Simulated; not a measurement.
# Infrared lines of KZnF₃

KZnF₃ in the cubic space group Pm3̄m, with a = 4.128 Å. The modes were computed with PBE by linear response (a plane-wave cutoff of 420 eV and 6 × 6 × 6 k-points), at the computed lattice constants. Each line is drawn with a width of 8 cm⁻¹, chosen for the plot; the lines are those of transverse modes, and the longitudinal ones of polar modes lie higher.

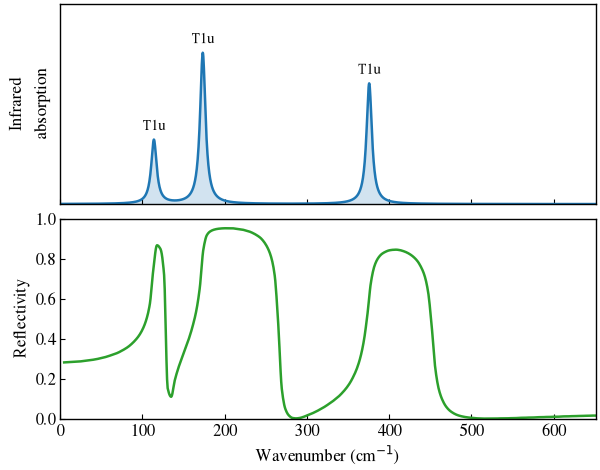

**At which wavenumber is the strongest infrared line?** 173.5 cm⁻¹.

**How many lines does the infrared spectrum show, counting those above 3 % of the strongest?** Three, although there are 12 optical modes at the zone centre.

More than 80 % of the light is reflected from about 115 to 125 cm⁻¹, from about 175 to 255 cm⁻¹ and from about 385 to 430 cm⁻¹: reststrahlen bands. The reflectivity treats each mode as an oscillator whose damping is assumed to be 2 % of its frequency.

Cost of the run (DFPT phonons, PBE, KZnF3, 5 atoms, k-mesh 6×6×6, cutoff 420 eV): 27 s of wall time on 4 threads of Arm Neoverse V2, shared host.
